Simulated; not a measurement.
# Magnetic order in a calculation of MnHO₂

MnHO₂ in the monoclinic space group Cm. Collinear spins, LDA+U. Red arrows stand for moments up, blue ones for moments down; the arrows' direction in space is only a way to draw them. Other atoms are drawn small. Thin lines mark a cell that repeats in the calculation.

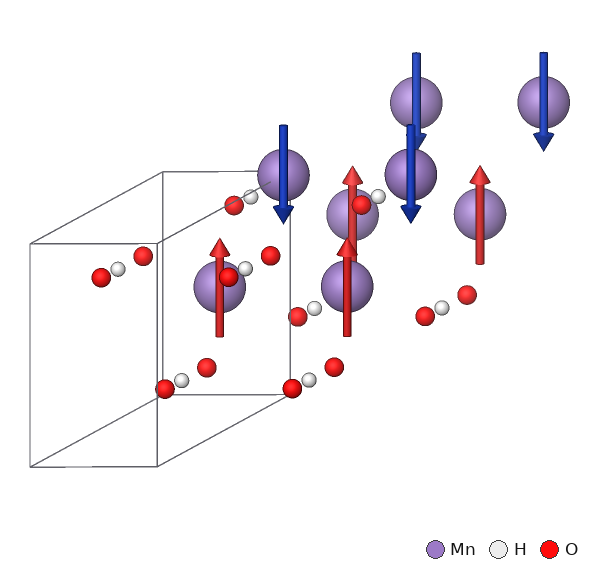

The Mn atoms carry 3.29 μB each, as the program attributes them to the atoms. Counted once each, as many moments point up as down, so the order is antiferromagnetic; the picture shows some atoms more than once. Seen from any one Mn atom, both Mn at 2.89 Å are antiparallel; of the 4 Mn at 3.18 Å, 2 are parallel and 2 antiparallel; both Mn at 4.75 Å are parallel. One run doesn't tell whether another order has a lower energy.

Run time: 57 s on 2 threads of Arm Neoverse V2, shared host (SCF, LDA+U, spin-polarised, MnHO2, 8 atoms, k-mesh 10×5×6, cutoff 420 eV).
